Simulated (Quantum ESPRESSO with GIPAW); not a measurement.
# Chemical-shift anisotropy of ¹³C in CSO

CSO in the monoclinic space group Cm. Shieldings were computed by the GIPAW method with PBEsol in Quantum ESPRESSO, after the atoms had been relaxed in the given cell. A straight line, fitted to 5 measured shifts of other solids with a scatter of 0.8 ppm, turns shielding into shift; the zero is tetramethylsilane. The plot shows what the C site would give in a powder that doesn't spin, from the shielding tensor alone; couplings to other nuclei are left out, and 5.6 ppm of broadening is added.

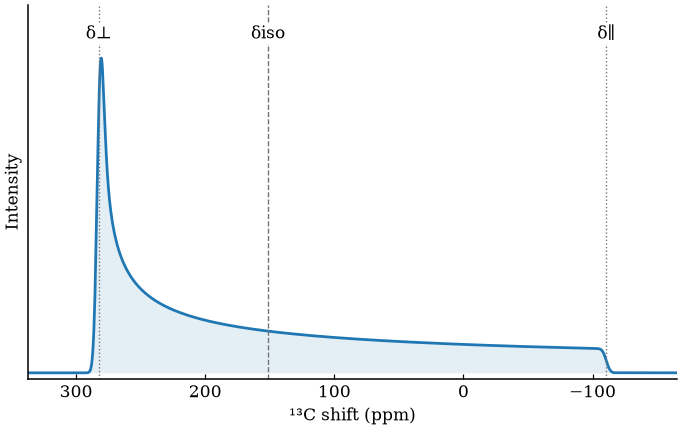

Each C atom has one O and one S at 1.17 to 1.56 Å. Two of the three principal shifts coincide, so the pattern has one high edge at δ⊥ = 282.4 ppm, where the field lies across the unique axis, and runs out at δ∥ = −110.7 ppm, where it lies along it. Far more crystallites have the axis across the field than along it, which is why the edge at δ⊥ is the high one. The span is 393.1 ppm. Fast spinning at the magic angle would gather all this into one line at the mean, 151.4 ppm. The most shielded direction (δ₃₃) points along the short bond to O. The run says nothing on whether this crystal structure is the stable one.

Measured cost of this study's runs, whether or not they are used above (PBEsol, CSO, 3 atoms, k-mesh 4×4×4, cutoff 55 Ry), all on 4 MPI ranks of AMD EPYC 9R45 (Zen 5), shared host:

| program | run | wall time |
| --- | --- | --- |
| Quantum ESPRESSO | SCF | 19 s |
| Quantum ESPRESSO's gipaw.x | NMR shieldings | 38 s |

Each time is that of one step. Some steps read the files of earlier runs, which need not all be listed here.

[This study's Quantum ESPRESSO runs used a patched development version (8.0dev).]
